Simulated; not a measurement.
**C3H4OSi: one molecule under many settings**

Aim: run C3H4OSi under a spread of inputs, and see what each costs and gives.

Program: an electronic-structure code, Gaussian basis. Level of theory: the settings change from run to run. These are calculated values, not measurements.

## 1. The geometry

The geometry comes from an earlier relaxation with PBE0-D4 in a triple-zeta def2 set; it is a stationary point, not always the lowest conformer.

SMILES `C#C[SiH2]C=O`, 9 atoms, charge 0, spin multiplicity 1.

Atoms are counted from 1 here; the program's logs count them from 0.

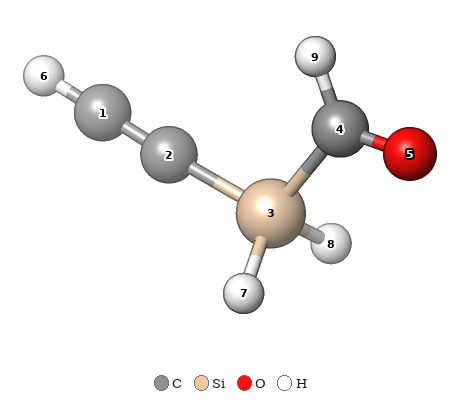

The geometry (carbon grey, silicon light orange, oxygen red, hydrogen white); atoms are numbered from 1 in the order of the file.

## 2. r2SCANh/cc-pVTZ

Set apart from the defaults: D3(BJ) dispersion.

The input, in.yaml:

```yaml
crystal:
  periodic: [false, false, false]
  atoms:
    - {symbol: C, position_ang: [2.092363, 0.070505, 1.318642]}
    - {symbol: C, position_ang: [1.228340, -0.206472, 0.523793]}
    - {symbol: Si, position_ang: [-0.123793, -0.561377, -0.641704]}
    - {symbol: C, position_ang: [-1.588848, 0.649064, -0.299427]}
    - {symbol: O, position_ang: [-2.585576, 0.600715, -0.972250]}
    - {symbol: H, position_ang: [2.860601, 0.309867, 2.018357]}
    - {symbol: H, position_ang: [0.329582, -0.356052, -2.037487]}
    - {symbol: H, position_ang: [-0.615976, -1.946627, -0.453491]}
    - {symbol: H, position_ang: [-1.508091, 1.394077, 0.526568]}
basis:
  gaussian: {orbitals: cc-pVTZ}
hamiltonian: {xc: {name: r2SCANh}, dispersion: d3bj}
```

Command:

```console
> dft run in.yaml --threads 2 --pin off --events-out ev --progress --plain --max-ram 4352MiB
```

Standard output:

```text
Warning: the engine holds no damping parameters fitted to this dispersion correction and functional, so the run takes those fitted to r2scanh beside the three-body term, which d3bj leaves out (hamiltonian.dispersion, under Limitations)
Functional definition: r2SCANh
  name "r2SCANh"
  cite "Bursch, Neugebauer, Ehlert & Grimme, J. Chem. Phys. 156, 134105 (2022) doi:10.1063/5.0086040"
  cite "Furness, Kaplan, Ning, Perdew & Sun, J. Phys. Chem. Lett. 11, 8208 (2020) doi:10.1021/acs.jpclett.0c02405"
  cite "Furness, Kaplan, Ning, Perdew & Sun, J. Phys. Chem. Lett. 11, 9248 (2020) doi:10.1021/acs.jpclett.0c03077"
  parent r2scan
  parameter a = 0.1
  parameter k0 = 0.174
  parameter k1 = 0.065
  parameter a1 = 4.9479
  exchange = (1 - a)*r2scan_x(k0 = k0, k1 = k1, a1 = a1) + a*exact_x
  correlation = r2scan_c
1174 factors; their error is unknown
mean field evaluation 1: about -13089.6578 eV, gradient 5.7e1 eV
mean field evaluation 2: about -13082.1390 eV, gradient 8.3e1 eV
mean field evaluation 4: about -13096.2448 eV, gradient 4.9e0 eV
mean field evaluation 8: about -13096.3053 eV, gradient 2.3e-1 eV
mean field evaluation 16: about -13096.2935 eV, gradient 5.0e-5 eV
mean field -13096.29353033 eV, -481.2799102532 hartree, gradient 5.0e-5 eV, S^2 0.000000; 0 other end points of the search recorded, 0 dependent functions left out
reference -13096.29354068 eV, -481.2799106333 hartree; 22, 22 occupied and 188, 188 virtual orbitals, 1174 factors
Total energy: -13096.34946642 eV, -481.2819658665 hartree
```

Wall time 6 s (2 threads of Arm Neoverse V1, shared host).

## 3. PBE0/def2-SVPD

This run has the search for lower states set to light.

Edit in.yaml of step 2 so:

```diff
@@ -13,3 +13,4 @@
 basis:
-  gaussian: {orbitals: cc-pVTZ}
-hamiltonian: {xc: {name: r2SCANh}, dispersion: d3bj}
+  gaussian: {orbitals: def2-SVPD}
+hamiltonian: {xc: {name: PBE0}}
+scf: {lower_state_search: light}
```

The command is unchanged.

Standard output:

```text
Functional definition: PBE0
  name "PBE0"
  cite "Adamo & Barone, J. Chem. Phys. 110, 6158 (1999) doi:10.1063/1.478522"
  cite "Perdew, Burke & Ernzerhof, Phys. Rev. Lett. 77, 3865 (1996) doi:10.1103/PhysRevLett.77.3865"
  parent pbe
  parameter a = 0.25
  parameter kappa = 0.804
  parameter beta = 0.06672455060314922
  exchange = (1 - a)*pbe_x(kappa = kappa, mu = beta*pi^2/3) + a*exact_x
  correlation = pbe_c(beta = beta)
1193 factors; their error is unknown
mean field evaluation 1: about -13076.7158 eV, gradient 5.1e1 eV
mean field evaluation 2: about -13068.0270 eV, gradient 8.4e1 eV
mean field evaluation 4: about -13082.4980 eV, gradient 3.7e0 eV
mean field evaluation 8: about -13082.5887 eV, gradient 2.1e-1 eV
mean field evaluation 16: about -13082.5888 eV, gradient 2.0e-5 eV
mean field -13082.58876841 eV, -480.7762695420 hartree, gradient 2.0e-5 eV, S^2 0.000000; 0 other end points of the search recorded, 0 dependent functions left out
reference -13082.58880639 eV, -480.7762709375 hartree; 22, 22 occupied and 117, 117 virtual orbitals, 1193 factors
Total energy: -13082.58880639 eV, -480.7762709375 hartree
```

It took 2.2 s on 2 threads of Arm Neoverse V1, shared host.

## 4. PBE-QIDH/def2-SVP

Set apart from the defaults: multiplicity 3, atoms shaken by 0.03 Å, a point charge of 2.00 e beside it, the search for lower states set to off.

The input, in.yaml:

```yaml
crystal:
  periodic: [false, false, false]
  atoms:
    - {symbol: C, position_ang: [2.045463, 0.108338, 1.297936]}
    - {symbol: C, position_ang: [1.209386, -0.213647, 0.546299]}
    - {symbol: Si, position_ang: [-0.103841, -0.514952, -0.619614]}
    - {symbol: C, position_ang: [-1.558291, 0.615774, -0.297584]}
    - {symbol: O, position_ang: [-2.566064, 0.650949, -0.967822]}
    - {symbol: H, position_ang: [2.872749, 0.263196, 2.016436]}
    - {symbol: H, position_ang: [0.370551, -0.321030, -2.099651]}
    - {symbol: H, position_ang: [-0.652904, -1.959837, -0.443341]}
    - {symbol: H, position_ang: [-1.488303, 1.373581, 0.527972]}
basis:
  gaussian: {orbitals: def2-SVP, point_charges: [{charge: 2.00, position_ang: [7.226, 0.959, -0.667]}]}
magnetization: {spin_polarized: true, initial_magnetization: 2}
hamiltonian: {xc: {name: PBE-QIDH}}
scf: {lower_state_search: off}
output: {forces: true}
```

Same command.

Standard output:

```text
Functional definition: PBE-QIDH
  name "PBE-QIDH"
  cite "Brémond, Sancho-García, Pérez-Jiménez & Adamo, J. Chem. Phys. 141, 031101 (2014) doi:10.1063/1.4890314"
  cite "Perdew, Burke & Ernzerhof, Phys. Rev. Lett. 77, 3865 (1996) doi:10.1103/PhysRevLett.77.3865"
  parameter a = 3^(-1/3)
  parameter c = 1/3
  exchange = (1 - a)*pbe_x + a*exact_x
  correlation = (1 - c)*pbe_c + c*(mp2_os + mp2_ss)
these checks for a lower state are left out or cut short: starts, cluster_reference, orbital_swaps, neighbouring_geometries, increment
939 factors; integrals over basis functions are off by at most 1.2e-3 eV
mean field evaluation 1: about -13064.2157 eV, gradient 2.4e1 eV
mean field evaluation 2: about -13064.3002 eV, gradient 2.4e1 eV
mean field evaluation 4: about -13067.8624 eV, gradient 4.0e0 eV
mean field evaluation 8: about -13068.1235 eV, gradient 7.3e-1 eV
mean field evaluation 16: about -13068.1341 eV, gradient 6.6e-3 eV
mean field evaluation 32: about -13068.1341 eV, gradient 8.2e-6 eV
mean field -13068.13407069 eV, -480.2450691985 hartree, gradient 8.2e-6 eV, S^2 2.013698; 0 other end points of the search recorded, 0 dependent functions left out
9 core orbitals not correlated: weight in the atoms' cores, before any rotation towards them, 1.000 or more for the frozen orbitals, at most 0.000 for the correlated occupied ones
reference -13068.13408123 eV, -480.2450695857 hartree; 14, 12 occupied and 71, 73 virtual orbitals, 939 factors
second order -18.87941779 eV of doubles, -0.00000000 eV of singles
the calculation of the forces begins
Total energy: -13074.42722049 eV, -480.4763381879 hartree
Atom 0 at     2.045463     0.108338     1.297936 Å, force     5.528767     1.345925     4.646499 eV/Å
Atom 1 at     1.209386    -0.213647     0.546299 Å, force    -3.260243    -0.806547    -3.020029 eV/Å
Atom 2 at    -0.103841    -0.514952    -0.619614 Å, force    -2.218539    -1.320095    -2.086096 eV/Å
Atom 3 at    -1.558291     0.615774    -0.297584 Å, force     3.868314     0.482838     2.999379 eV/Å
Atom 4 at    -2.566064     0.650949    -0.967822 Å, force    -3.382693    -0.029054    -2.425528 eV/Å
Atom 5 at     2.872749     0.263196     2.016436 Å, force    -1.185386    -0.016331    -0.714187 eV/Å
Atom 6 at     0.370551    -0.321030    -2.099651 Å, force    -0.104668    -0.257192     1.255045 eV/Å
Atom 7 at    -0.652904    -1.959837    -0.443341 Å, force     0.735147     0.989297    -0.260218 eV/Å
Atom 8 at    -1.488303     1.373581     0.527972 Å, force     0.053060    -0.378735    -0.355480 eV/Å
Dipole moment:     0.031658     0.081283     0.272421 e Å
Checks for a lower state left out: starts, cluster_reference, orbital_swaps, neighbouring_geometries, increment
```

Run time: 12 s. Hardware: 2 threads of Arm Neoverse V1, shared host.

Largest force 7.346 eV/Å, dipole 1.37 D, ⟨S²⟩ 2.014.

## 5. HF/def2-TZVP

This run has density fitting with def2-universal-jkfit.

The input, in.yaml:

```yaml
crystal:
  periodic: [false, false, false]
  atoms:
    - {symbol: C, position_ang: [2.092363, 0.070505, 1.318642]}
    - {symbol: C, position_ang: [1.228340, -0.206472, 0.523793]}
    - {symbol: Si, position_ang: [-0.123793, -0.561377, -0.641704]}
    - {symbol: C, position_ang: [-1.588848, 0.649064, -0.299427]}
    - {symbol: O, position_ang: [-2.585576, 0.600715, -0.972250]}
    - {symbol: H, position_ang: [2.860601, 0.309867, 2.018357]}
    - {symbol: H, position_ang: [0.329582, -0.356052, -2.037487]}
    - {symbol: H, position_ang: [-0.615976, -1.946627, -0.453491]}
    - {symbol: H, position_ang: [-1.508091, 1.394077, 0.526568]}
basis:
  gaussian: {orbitals: def2-TZVP, fitting: {mean_field: def2-universal-jkfit}}
hamiltonian: {xc: {name: HF}}
```

The command is unchanged.

Standard output:

```text
Functional definition: HF
  name "HF"
  cite "Fock, Z. Phys. 61, 126 (1930) doi:10.1007/BF01340294"
  parent pbe
  exchange = exact_x
  correlation = 0
502 factors; integrals over basis functions are off by at most 8.8e-1 eV
mean field evaluation 1: about -13050.0712 eV, gradient 4.1e1 eV
mean field evaluation 2: about -13052.8206 eV, gradient 2.8e1 eV
mean field evaluation 4: about -13054.2684 eV, gradient 1.9e0 eV
mean field evaluation 8: about -13054.2817 eV, gradient 1.6e-4 eV
mean field -13054.28174416 eV, -479.7360055879 hartree, gradient 1.6e-5 eV, S^2 0.000000; 0 other end points of the search recorded, 0 dependent functions left out
reference -13054.28174416 eV, -479.7360055879 hartree; 22, 22 occupied and 163, 163 virtual orbitals, 502 factors
Total energy: -13054.28174416 eV, -479.7360055879 hartree
```

It took 1.1 s on 2 threads of Arm Neoverse V1, shared host.

## 6. BHLYP/pcseg-2

This run has multiplicity 3, restricted open-shell orbitals, density fitting with cc-pVTZ-jkfit, the search for lower states set to full.

Edit in.yaml of step 5 so:

```diff
@@ -13,3 +13,5 @@
 basis:
-  gaussian: {orbitals: def2-TZVP, fitting: {mean_field: def2-universal-jkfit}}
-hamiltonian: {xc: {name: HF}}
+  gaussian: {orbitals: pcseg-2, fitting: {mean_field: cc-pVTZ-jkfit}}
+magnetization: {spin_polarized: false, initial_magnetization: 2}
+hamiltonian: {xc: {name: BHLYP}}
+scf: {lower_state_search: full}
```

Same command.

Standard output:

```text
Functional definition: BHLYP
  name "BHLYP"
  cite "Becke, J. Chem. Phys. 98, 1372 (1993) doi:10.1063/1.464304"
  cite "Becke, Phys. Rev. A 38, 3098 (1988) doi:10.1103/PhysRevA.38.3098"
  cite "Lee, Yang & Parr, Phys. Rev. B 37, 785 (1988) doi:10.1103/PhysRevB.37.785"
  parameter a = 0.5
  exchange = (1 - a)*b88_x + a*exact_x
  correlation = lyp_c
557 factors; integrals over basis functions are off by at most 8.2e-1 eV
mean field evaluation 1: about -13089.5031 eV, gradient 4.7e1 eV
mean field evaluation 2: about -13089.5028 eV, gradient 4.7e1 eV
mean field evaluation 4: about -13094.1001 eV, gradient 1.8e1 eV
mean field evaluation 8: about -13094.9498 eV, gradient 5.1e-1 eV
mean field evaluation 16: about -13094.9517 eV, gradient 5.9e-4 eV
mean field evaluation 32: about -12917.6918 eV, gradient 1.7e2 eV
mean field evaluation 64: about -12890.5588 eV, gradient 1.9e2 eV
mean field evaluation 96: about -13094.9517 eV, gradient 6.7e-5 eV
mean field evaluation 128: about -13094.9234 eV, gradient 1.8e0 eV
mean field evaluation 160: about -13094.9517 eV, gradient 1.3e-4 eV
mean field -13094.95169089 eV, -481.2305985632 hartree, gradient 3.9e-5 eV, S^2 2.000000; 5 other end points of the search recorded, 0 dependent functions left out
reference -13094.95189190 eV, -481.2306059501 hartree; 23, 21 occupied and 187, 189 virtual orbitals, 557 factors
Total energy: -13094.95189190 eV, -481.2306059501 hartree
```

Run time: 32 s. Hardware: 2 threads of Arm Neoverse V1, shared host; peak memory 0.49 GiB.

[end of part 1 of 2]
